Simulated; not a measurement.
# Vibrational spectrum of crystalline ZrC

ZrC in the cubic space group Fm3̄m, with a = 4.709 Å. The plot shows phonons computed with PBE by density-functional perturbation theory on 4 × 4 × 4 wavevectors, at the computed lattice constants. Acoustic and optical branches have colours of their own. The density of states beside it is slightly smoothed.

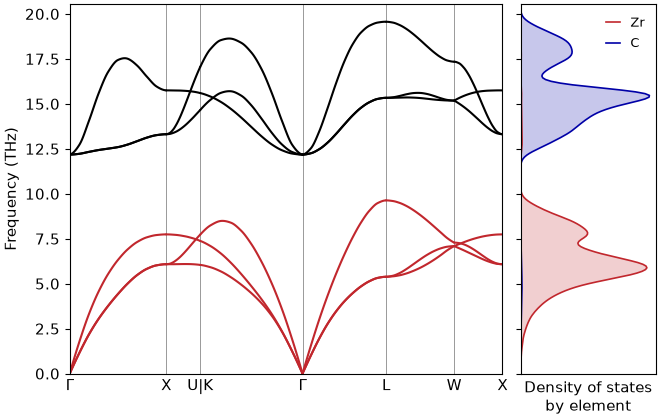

## Exercises

1. How many atoms does the primitive cell hold, judging by the number of branches?
2. What do the slopes of the acoustic branches at Γ tell?
3. Which of the acoustic branches coincide along a line from Γ?
4. What is the widest gap in the spectrum on these lines?

## Answers

1. Two: there are 6 branches, three for each atom.
2. The slopes of the acoustic branches next to Γ give speeds of sound towards X of 5.4 km/s for the two transverse waves and 8.3 km/s for the longitudinal one.
3. Along Γ–X, for example, the two lowest branches coincide: they are the transverse acoustic pair, which reaches 6.08 THz at X.
4. It runs from 9.63 to 12.18 THz, with three branches below it.

Under the gap Zr carries nearly 100 % of the kinetic energy, over it C carries nearly 100 %.

Run time: 2.5 min on 8 threads of Arm Neoverse V1, shared host (DFPT phonons and electron-phonon coupling, PBE, ZrC, 2 atoms, k-mesh 12×12×12, cutoff 420 eV, q-mesh 4×4×4, dense mesh 20×20×20).
